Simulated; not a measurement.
## EuMg2Sb2: parallel and opposed starts

A self-consistent run ends on one state, which hangs on the start. Several orders of EuMg2Sb2 are therefore started and their energies compared.

Method: PBE with U = 6 eV on Eu f; plane-wave spin-polarised DFT, collinear, default PAW files, self-consistent single point.

**Measured values to reproduce.**

“A-type antiferromagnetic order in semiconducting EuMg2Sb2 single crystals” (2022, arxiv:2204.05261) reports for EuMg2Sb2, trigonal CaAl2Si2-type, by isothermal magnetization up to 5.5 T (flux-grown single crystal, 1.8 K): moment (saturation moment per Eu, both field directions) 7 ± 0.5 μB [field-induced saturation moment above the critical fields, not the zero-field ordered …].

### Step 1. Set-up

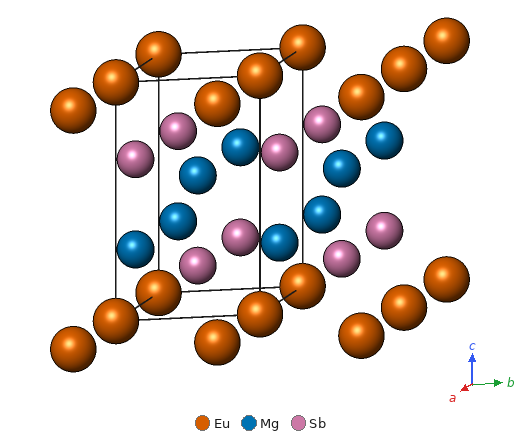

The starting structure, seen slightly off an axis (europium orange, magnesium blue, antimony pink). 2×2×1 cells are drawn. Some periodic images of atoms are drawn too.

### Step 2. Run 1 (ferro +)

The density is converged from the given moments; the state reached depends on that start.

All moments start parallel, the simplest order.

File input.yaml:

```yaml
crystal:
  lattice:
    - [4.695, 0.0, 0.0]
    - [-2.3475, 4.0659892708, 0.0]
    - [0.0, 0.0, 7.724]
  atoms:
    - { symbol: Eu, position: [0.0, 0.0, 0.0], spin: 7.0 }
    - { symbol: Mg, position: [0.3333333333, 0.6666666667, 0.6308] }
    - { symbol: Mg, position: [0.6666666667, 0.3333333333, 0.3692] }
    - { symbol: Sb, position: [0.6666666667, 0.3333333333, 0.7471] }
    - { symbol: Sb, position: [0.3333333333, 0.6666666667, 0.2529] }
magnetization:
  spin_polarized: true
kpoints:
  mp_grid: { grid: [8, 8, 6] }
hamiltonian:
  xc: pbe
  hubbard: { sites: [{ species: Eu, l: f, u_eff: 6.0 }] }
scf:
  occupations: { method: fermi_dirac, width: 0.15 }
  lower_state_search: "off"
checkpoint:
  write: ground.run
  compress: false
  write_wavefunctions: false
  write_every: 100000
output:
  write_density: true
  write_potential: true
  elf: true
  volumetric_format: npy
```

Run with:

```sh
dft run input.yaml --threads 4 --pin off --max-ram 8192MiB --backend cpu --events-out ev --progress --plain --runs-dir out
```

Numbers of over 12 decimals in the logs are rounded to 6 here.

Output:

```text
Eu: projections on atomic orbitals take those of the free atom [Kr 4d10] 4f7 5s2 5p6 5d0 6s2, of charge +0.00 (hamiltonian.pseudopotentials.projection_atoms); the dataset's partial waves leave at most 1.0e-3 of an orbital's norm unspanned inside its sphere
Mg: projections on atomic orbitals take those of the free atom [He] 2s2 2p6 3s2, of charge +0.00 (hamiltonian.pseudopotentials.projection_atoms); the dataset's partial waves leave at most 2.0e-8 of an orbital's norm unspanned inside its sphere
Sb: projections on atomic orbitals take those of the free atom [Kr] 4d10 5s2 5p3, of charge +0.00 (hamiltonian.pseudopotentials.projection_atoms); the dataset's partial waves leave at most 3.6e-6 of an orbital's norm unspanned inside its sphere
band count auto-derived: 46, from the close of a first SCF at 45 (N_el = 67.0; filled up to band 34; 45 by the electrons, moments and atoms)
Engine: dft, aarch64-unknown-linux-gnu
Pseudopotentials: kind: paw
Pseudopotential: Eu, paw, valence charge 17, recommended cutoff 420 eV (normal), Eu.paw
Pseudopotential: Mg, paw, valence charge 10, recommended cutoff 420 eV (normal), Mg.paw
Pseudopotential: Sb, paw, valence charge 15, recommended cutoff 420 eV (normal), Sb.paw
Functional definition: PBE
  parameter kappa = 0.804
  parameter beta = 0.066725
  exchange = pbe_x(kappa = kappa, mu = beta*pi^2/3)
  correlation = pbe_c(beta = beta)
Crystal: 5 atoms, lattice volume = 147.450 Å³
Basis set: ecut = 420 eV, 2875 PW (Γ)
Bands: 45, of which v1, the nominal top of the filled ones, is band 34 counted from 1 (33 counted from 0)
Symmetry: 12 space group operations
Space group: P-3m1 (ITA 164), of the structure as read, at distance tolerance 5.3e-5 Å
Magnetic group: BNS 164.85 (UNI 1315), of the structure as read, at distance tolerance 5.3e-5 Å
k-points: 50 of 384
Non-local potential: Eu, projectors of the file, l = 0: 3, l = 1: 2, l = 2: 2, l = 3: 3
Non-local potential: Mg, projectors of the file, l = 0: 3, l = 1: 2, l = 2: 1
Non-local potential: Sb, projectors of the file, l = 0: 2, l = 1: 2, l = 2: 2, l = 3: 2
PAW form: soft (Blöchl's): semilocal exchange-correlation on the pseudo side does not see the compensation charge
PAW one-centre angular grid: Eu, 590 points (default); XC on 64 Gauss nodes
PAW one-centre angular grid: Mg, 110 points (default); XC on 64 Gauss nodes
PAW one-centre angular grid: Sb, 590 points (default); XC on 64 Gauss nodes
Initial density: superposition of atomic densities (chi_scale 0.1, normalization cell)
Starting moments: Σ|m| = 7 μB on 1 of 5 sites
Initial wavefunctions: pseudopotential atomic-orbital guess
Functional: x = pbe(κ = 0.804, μ = 0.219515), c = pbe(β = 0.066725)
SCF iter   1: F=—  HF=-25585.287015 eV  |F-HF|=—  |Δ(HF+E_count)|=         —  Δρ=1.70e-1 (↑1.70e-1 ↓1.28e-1)  dr2=5.01e0  dr2_m=2.97e1  M=7.021 μB ∫|m|=7.613 μB  β_m=1.00  ethr=3.10e-3  ⟨swp⟩=6.7  Hψ=18088  notcnv=0
preconditioner: auto → Resta (q_TF=auto, 2.392 Å⁻¹)  ε∞=4.7  [insulator: Δε(μ)=0.423 eV  Ē_g=7.582 eV  σ=0.150 eV  W_gap=0.60  n_scr=34 (ndim 8)  ℏωp=14.7 eV  f_vac=0.007  D(μ)=0.19/eV (n_scr^D=0)  ε∞_Penn≈4.7]
spin=Collinear: Resta preconditioning applied to the charge; magnetization (m = ρ↑ − ρ↓) channel mixes plain (no charge-response kernel on spin).
SCF iter   2: F=—  HF=-25577.395699 eV  |F-HF|=—  |Δ(HF+E_count)|=    7.89e0  Δρ=3.01e-2 (↑3.01e-2 ↓1.58e-2)  dr2=1.47e0  dr2_m=5.70e-1  M=7.003 μB ∫|m|=7.366 μB  β_m=1.00  ethr=3.10e-3  ⟨swp⟩=3.9  Hψ=11834  notcnv=0  defer=1
SCF iter   3: F=—  HF=-25581.268049 eV  |F-HF|=—  |Δ(HF+E_count)|=    3.87e0  Δρ=7.14e-3 (↑7.14e-3 ↓5.59e-3)  dr2=3.24e-1  dr2_m=7.62e-3  M=7.002 μB ∫|m|=7.262 μB  β_m=1.00  ethr=2.19e-3  ⟨swp⟩=3.8  Hψ=11531  notcnv=0  defer=188
SCF iter   4: F=—  HF=-25582.971622 eV  |F-HF|=—  |Δ(HF+E_count)|=    1.70e0  Δρ=4.61e-3 (↑4.61e-3 ↓1.95e-3)  dr2=5.93e-2  dr2_m=8.60e-3  M=7.001 μB ∫|m|=7.230 μB  β_m=0.30  ethr=4.83e-4  ⟨swp⟩=3.4  Hψ=8581  notcnv=0  defer=188
SCF iter   5: F=—  HF=-25585.289932 eV  |F-HF|=—  |Δ(HF+E_count)|=    2.32e0  Δρ=3.90e-3 (↑1.49e-3 ↓3.90e-3)  dr2=3.07e-2  dr2_m=3.55e-3  M=7.003 μB ∫|m|=7.235 μB  β_m=1.00  ethr=8.85e-5  ⟨swp⟩=2.5  Hψ=8349  notcnv=0  defer=188
SCF iter   6: F=—  HF=-25586.004652 eV  |F-HF|=—  |Δ(HF+E_count)|=   7.15e-1  Δρ=1.77e-3 (↑1.77e-3 ↓1.31e-3)  dr2=1.44e-3  dr2_m=2.92e-3  M=7.002 μB ∫|m|=7.218 μB  β_m=1.00  ethr=4.58e-5  ⟨swp⟩=2.5  Hψ=8114  notcnv=0  defer=184
SCF iter   7: F=—  HF=-25586.378000 eV  |F-HF|=—  |Δ(HF+E_count)|=   3.73e-1  Δρ=6.85e-4 (↑5.58e-4 ↓6.85e-4)  dr2=4.92e-4  dr2_m=4.21e-4  M=7.002 μB ∫|m|=7.220 μB  β_m=1.00  ethr=2.15e-6  ⟨swp⟩=2.7  Hψ=8114  notcnv=0  defer=177
SCF iter   8: F=—  HF=-25586.532365 eV  |F-HF|=—  |Δ(HF+E_count)|=   1.54e-1  Δρ=7.84e-4 (↑7.84e-4 ↓2.56e-4)  dr2=5.48e-4  dr2_m=3.32e-4  M=7.002 μB ∫|m|=7.218 μB  β_m=0.30  ethr=7.35e-7  ⟨swp⟩=3.0  Hψ=8003  notcnv=0  defer=176
Mixer restart at iter 8: flushing history
spin-set hold released at iteration 8 (site moments contracting): the magnetisation degrees of freedom join the quasi-Newton model from the next iteration; the mixer history was flushed
SCF iter   9: F=—  HF=-25586.599303 eV  |F-HF|=—  |Δ(HF+E_count)|=   6.69e-2  Δρ=4.35e-4 (↑3.51e-4 ↓4.35e-4)  dr2=6.35e-5  dr2_m=1.96e-4  M=7.002 μB ∫|m|=7.218 μB  β_m=0.65  ethr=7.35e-7  ⟨swp⟩=2.0  Hψ=6927  notcnv=0  defer=173
SCF iter  10: F=—  HF=-25586.667547 eV  |F-HF|=—  |Δ(HF+E_count)|=   6.82e-2  Δρ=1.49e-3 (↑1.49e-3 ↓2.05e-4)  dr2=2.12e-3  dr2_m=9.45e-4  M=7.002 μB ∫|m|=7.212 μB  β_m=0.52  ethr=9.47e-8  ⟨swp⟩=3.6  Hψ=10277  notcnv=0  defer=173
SCF iter  11: F=—  HF=-25586.666304 eV  |F-HF|=—  |Δ(HF+E_count)|=   1.24e-3  Δρ=3.04e-4 (↑3.04e-4 ↓2.35e-4)  dr2=1.20e-5  dr2_m=9.78e-5  M=7.002 μB ∫|m|=7.215 μB  β_m=0.76  ethr=9.47e-8  ⟨swp⟩=2.7  Hψ=7739  notcnv=0  defer=173
SCF iter  12: F=—  HF=-25586.666382 eV  |F-HF|=—  |Δ(HF+E_count)|=   7.82e-5  Δρ=8.27e-5 (↑8.27e-5 ↓5.28e-5)  dr2=3.16e-6  dr2_m=5.99e-6  M=7.002 μB ∫|m|=7.215 μB  β_m=0.88  ethr=1.79e-8  ⟨swp⟩=2.0  Hψ=7215  notcnv=0  defer=173
SCF iter  13: F=—  HF=-25586.666386 eV  |F-HF|=—  |Δ(HF+E_count)|=   4.53e-6  Δρ=5.32e-6 (↑5.32e-6 ↓5.23e-6)  dr2=4.36e-7  dr2_m=1.21e-9  M=7.002 μB ∫|m|=7.215 μB  β_m=0.94  ethr=4.71e-9  ⟨swp⟩=2.0  Hψ=6976  notcnv=0  defer=171
SCF iter  14: F=-25586.666387 eV  HF=-25586.666387 eV  |F-HF|=4.48e-9  |Δ(HF+E_count)|=   7.00e-7  Δρ=1.64e-6 (↑1.64e-6 ↓1.36e-6)  dr2=1.67e-8  dr2_m=7.02e-10  M=7.002 μB ∫|m|=7.215 μB  ethr=1.49e-10  ⟨swp⟩=10.5  Hψ=20063  notcnv=0
SCF 1, on 45 bands, converged in 14 iterations: F = -25586.666387 eV; the run's SCF on all bands comes behind
  greatest PAW one-centre occupation: 1.000 electrons in one spin orbital (limit 2), on the Mg atom at site 2 (counted from 0), in its partial waves of l = 0
The result of the SCF on 45 bands, without forces or a stress, told ahead of the SCF on all bands, whose result is the run's:
SCF converged after 14 iterations
Magnetization: 7.0022 μB (37.0011 up, 29.9989 down)
Absolute magnetization: 7.2165 μB (∫|ρ↑−ρ↓|, with the PAW one-centre terms)
Spin contamination: 0.0184 ħ² per cell (⟨S²⟩ above its minimum at these occupations)
Per-site moments (μB) at R_I (Å): [(6.942350, 1.378234), (-0.00780879, 1.177947), (-0.00780879, 1.177947), (-0.024328, 1.177947), (-0.024328, 1.177947)]
Free energy (F): -25586.666387 eV
Harris-Foulkes:  -25586.666387 eV  (|F-HF|=4.48e-9)
Internal energy: -25586.655194 eV  (E = F + TS)
E sigma→0 (E₀):  -25586.660790 eV
Entropy (-TS):   -0.011194 eV (-2.239 meV/atom)
Fermi energy:    8.165706 eV
--- Per-component energies (eV) ---
  E_band       = -1110.324140
  E_kinetic    = 917.290485
  E_local      = -8836.340580  (includes V_loc(G=0)·N_el)
  E_nonlocal   = 1398.852593
  E_hartree    = 3590.524623
  E_xc         = -511.717772
  E_vxc        = -469.980415  (∫ρ·V_xc dr)
  E_hubbard    = 0.076116  (on-site DFT+U / exact-exchange correction)
  E_vhub       = -20.824835  (the Hubbard potential's part of the band-sum identity)
  E_paw        = -16131.620232  (= ΣΔE_a)
  E_vpaw       = -1280.368446  (= ΣTr[D̂ρ^β])
  E_aug_tail   = -0.000010  (compensation charges beyond the density's cutoff)
  E_ewald      = -6013.720419
  E_smearing   = -0.011194  (= −TS)
  E_closure    = 0.000000  (closes the sum)
  Σ components = -25586.666387   (vs F -25586.666387, Δ=0.00e0)
--- Band table (eV; the first three rows and the last of 100) ---
  k-point 0 ↑: bands = [... 30 lower, 5.8482, 5.8997, 6.5728, 6.5728, 7.8920, 7.8920, 7.9641, 9.4000, ... 7 higher]
  k-point 1 ↑: bands = [... 30 lower, 5.8487, 5.8998, 6.6246, 6.6246, 7.3667, 7.7773, 7.7773, 9.3244, ... 7 higher]
  k-point 2 ↑: bands = [... 30 lower, 5.8497, 5.8997, 6.4974, 6.7568, 6.7568, 7.5362, 7.5362, 9.2656, ... 7 higher]
  k-point 49 ↓: bands = [... 30 lower, 9.7913, 10.0469, 11.0910, 11.6572, 12.1495, 12.1720, 12.7393, 13.3959, ... 7 higher]
Bands: 46, of which v1, the nominal top of the filled ones, is band 34 counted from 1 (33 counted from 0)
Initial density: handed on by an earlier stage of this run
Starting moments: Σ|m| = 7 μB on 1 of 5 sites; this step starts from the density that it was given
iter 1 solved again at ethr=8.60e-7 eV; its pass at ethr=3.10e-3 eV (dr2=5.76e-4 eV) is discarded
SCF iter   1: F=—  HF=-25586.666387 eV  |F-HF|=—  |Δ(HF+E_count)|=         —  Δρ=2.22e-6 (↑2.22e-6 ↓1.68e-6)  dr2=2.39e-8  dr2_m=1.22e-9  M=7.002 μB ∫|m|=7.215 μB  β_m=0.30  ethr=8.60e-7  ⟨swp⟩=3.2  Hψ=32236  notcnv=0
eigensolver tolerance schedule: the retry pair's looser diagonalisation over-reported the residual by 24112.79 of it (diagonalisation noise at an unbounded share of the residual, at the tolerance the schedule requests for it); recorded, not acted on — ethr = c·dr2/N_el stays at c = 1.0e-1
preconditioner: auto → Resta (q_TF=auto, 2.392 Å⁻¹)  ε∞=4.5  [insulator: Δε(μ)=0.487 eV  Ē_g=7.861 eV  σ=0.150 eV  W_gap=0.66  n_scr=34 (ndim 8)  ℏωp=14.7 eV  f_vac=0.027  D(μ)=0.10/eV (n_scr^D=0)  ε∞_Penn≈4.5]
spin=Collinear: Resta preconditioning applied to the charge; magnetization (m = ρ↑ − ρ↓) channel mixes plain (no charge-response kernel on spin).
SCF iter   2: F=—  HF=-25586.666387 eV  |F-HF|=—  |Δ(HF+E_count)|=   5.86e-7  Δρ=1.11e-6 (↑1.11e-6 ↓9.54e-7)  dr2=9.33e-9  dr2_m=2.70e-10  M=7.002 μB ∫|m|=7.215 μB  β_m=0.41  ethr=3.57e-11  ⟨swp⟩=10.9  Hψ=23232  notcnv=0
SCF iter   3: F=-25586.666387 eV  HF=-25586.666387 eV  |F-HF|=5.42e-9  |Δ(HF+E_count)|=   3.33e-9  Δρ=8.87e-7 (↑8.87e-7 ↓6.29e-7)  dr2=4.62e-9  dr2_m=1.92e-10  M=7.002 μB ∫|m|=7.215 μB  ethr=1.39e-11  ⟨swp⟩=1.0  Hψ=10678  notcnv=0
SCF 2 converged in 3 iterations: F = -25586.666387 eV  dr2 = 4.62e-9
SCF converged after 17 iterations (14 of them on 45 bands)
Magnetization: 7.0022 μB (37.0011 up, 29.9989 down)
Absolute magnetization: 7.2165 μB (∫|ρ↑−ρ↓|, with the PAW one-centre terms)
Spin contamination: 0.0184 ħ² per cell (⟨S²⟩ above its minimum at these occupations)
Per-site moments (μB) at R_I (Å): [(6.942348, 1.378234), (-0.0078091, 1.177947), (-0.0078091, 1.177947), (-0.024327, 1.177947), (-0.024327, 1.177947)]
Free energy (F): -25586.666387 eV
Harris-Foulkes:  -25586.666387 eV  (|F-HF|=5.42e-9)
Internal energy: -25586.655193 eV  (E = F + TS)
E sigma→0 (E₀):  -25586.660790 eV
Entropy (-TS):   -0.011194 eV (-2.239 meV/atom)
Fermi energy:    8.165719 eV
--- Per-component energies (eV) ---
  E_band       = -1110.322847
  E_kinetic    = 917.290518
  E_local      = -8836.339126  (includes V_loc(G=0)·N_el)
  E_nonlocal   = 1398.851926
  E_hartree    = 3590.523416
  E_xc         = -511.717764
  E_vxc        = -469.980412  (∫ρ·V_xc dr)
  E_hubbard    = 0.076118  (on-site DFT+U / exact-exchange correction)
  E_vhub       = -20.824823  (the Hubbard potential's part of the band-sum identity)
  E_paw        = -16131.619853  (= ΣΔE_a)
  E_vpaw       = -1280.367409  (= ΣTr[D̂ρ^β])
  E_aug_tail   = -0.000010  (compensation charges beyond the density's cutoff)
  E_ewald      = -6013.720419
  E_smearing   = -0.011194  (= −TS)
  E_closure    = 0.000000  (closes the sum)
  Σ components = -25586.666387   (vs F -25586.666387, Δ=0.00e0)
--- Band table (eV; the first three rows and the last of 100) ---
  k-point 0 ↑: bands = [... 30 lower, 5.8482, 5.8998, 6.5728, 6.5728, 7.8920, 7.8920, 7.9641, 9.4000, ... 8 higher]
  k-point 1 ↑: bands = [... 30 lower, 5.8487, 5.8998, 6.6246, 6.6246, 7.3668, 7.7774, 7.7774, 9.3244, ... 8 higher]
  k-point 2 ↑: bands = [... 30 lower, 5.8498, 5.8998, 6.4974, 6.7568, 6.7568, 7.5362, 7.5362, 9.2656, ... 8 higher]
  k-point 49 ↓: bands = [... 30 lower, 9.7913, 10.0469, 11.0911, 11.6572, 12.1495, 12.1720, 12.7393, 13.3959, ... 8 higher]
Occupation matrices written to <dir>
```

Elapsed: 30 s, on 4 threads of Arm Neoverse V1, shared host; peak memory 0.9 GiB.

The column dr2 measures how far the density is from self-consistency, as an energy; F and HF (Harris–Foulkes) agree once it is small.

Site moment by atom:

| atom | site moment (μB) |
| --- | --- |
| Eu1 | 6.94 |
| Mg2 | -0.01 |
| Mg3 | -0.01 |
| Sb4 | -0.02 |
| Sb5 | -0.02 |

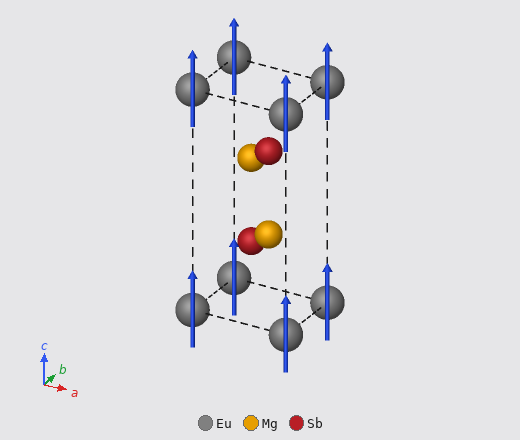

Site moment as arrows, the longest 6.94 μB. Up and down stand for the sign. Arrows give size and sign along the axis of quantisation, drawn up and down the page. Some periodic images of atoms are drawn too.

The run ends ferromagnetic, with moments up to 6.94 μB.

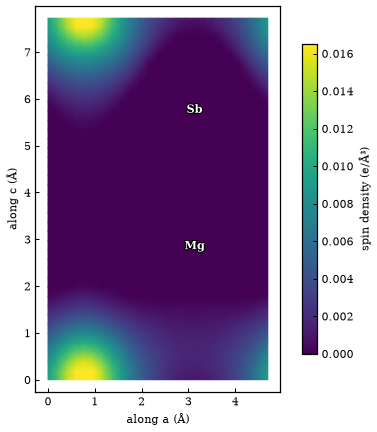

Spin density in the ac plane at fractional y = 0.333, with atoms of Mg and Sb within 0.2 Å of it.

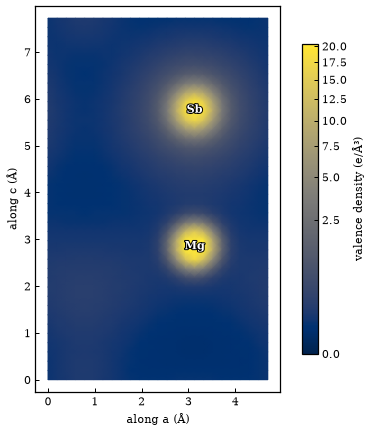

Valence density in the ac plane at fractional y = 0.333, with atoms of Mg and Sb within 0.2 Å of it. It is the smooth field of the valence electrons, not physical close to the nuclei. The colour scale is stretched toward low values.

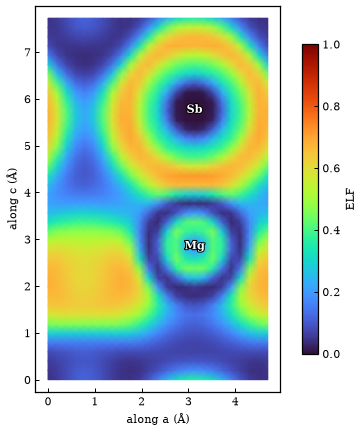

ELF in the ac plane at fractional y = 0.333, with atoms of Mg and Sb within 0.2 Å of it. It is the smooth field of the valence electrons, not physical close to the nuclei.

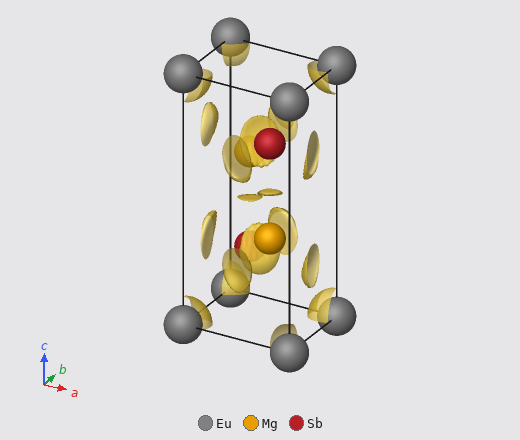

Surface of ELF = 0.72.

(Part 1 of 2 ends here.)

[Logs and program files are shortened in this print: banners, set-up blocks, solver, clock and traceback lines can be left out without a mark of their own.]

[Logs are printed without paths, hosts, clocks, repeated set-up lines and the standing remarks that a program may print on its own settings, such as how far it seeks lower states.]

[Hosts, paths, dates, database ids (printed as entryN), source tags and the programs' standing remarks are cut or masked in the printed files.]

[Where a cell is said to come from a database of computed structures, the database is the Materials Project.]
